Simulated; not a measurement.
```
Al O
1.0
     2.93313    0.00000    0.00000
    -1.46656    2.54016    0.00000
     0.00000    0.00000   16.84891
Al O
6 9
Direct
  0.66667 0.33333 0.13638
  0.33333 0.66667 0.46971
  0.00000 0.00000 0.80304
  0.00000 0.00000 0.30672
  0.66667 0.33333 0.64006
  0.33333 0.66667 0.97339
  0.66667 0.33333 0.30512
  0.33333 0.66667 0.63845
  0.00000 0.00000 0.97179
  0.33333 0.66667 0.08455
  0.00000 0.00000 0.41788
  0.66667 0.33333 0.75122
  0.00000 0.00000 0.19354
  0.66667 0.33333 0.52687
  0.33333 0.66667 0.86021
```

Space group R3m; a structure from a database of computed crystals, not necessarily the ambient phase; changed on purpose from its base cell (shift of Al1 along [0 0 1], its symmetry partners moved alike: +0.070 A in the relaxed cell; volume per atom at fixed shape 8.3690); not relaxed (largest force 1.6 eV/Å); computed pressure about 22 GPa in this cell.

Level of theory: DFT PBEsol, scalar-relativistic, plane waves, PAW.

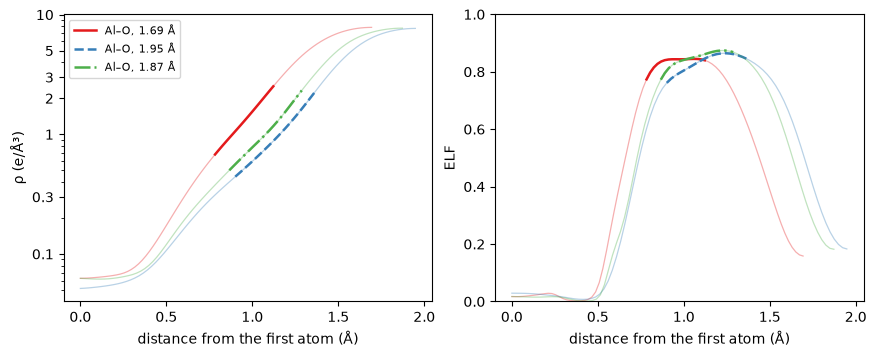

Al2O3. Valence charge density (pseudo) and ELF along straight lines between neighbouring atoms. Thin, pale parts lie inside the atomic spheres.

Core electrons are frozen (PAW), and the valence fields are smoothed inside the atomic spheres.

Compare the contacts.

Answer. Al–O (1.69 Å): ρ at the midpoint is about 0.87 e/Å³; the ELF peaks at about 0.85 in the valence shell of O, 0.6 Å from its nucleus, and is about 0.85 at the midpoint.
Al–O (1.95 Å): the density is about 0.55 e/Å³ at the midpoint; the ELF peaks at about 0.85 in the valence shell of O, 0.7 Å from its nucleus, and is about 0.80 at the midpoint.
Al–O (1.87 Å): ρ at the midpoint is about 0.63 e/Å³; the ELF peaks at about 0.85 in the valence shell of O, 0.7 Å from its nucleus, and is about 0.80 at the midpoint.

The PBEsol single point behind this (5 atoms in its input) took 6.8 s of wall time on one thread of Intel Xeon 6975P-C (Granite Rapids), with a peak memory of 0.41 GiB. Launch command: `dft run input.yaml --threads 1 --pin off --max-ram 2048MiB --backend cpu --events-out ev --progress --plain --runs-dir out`. The host was shared, so the time is rough. The program was a development build.
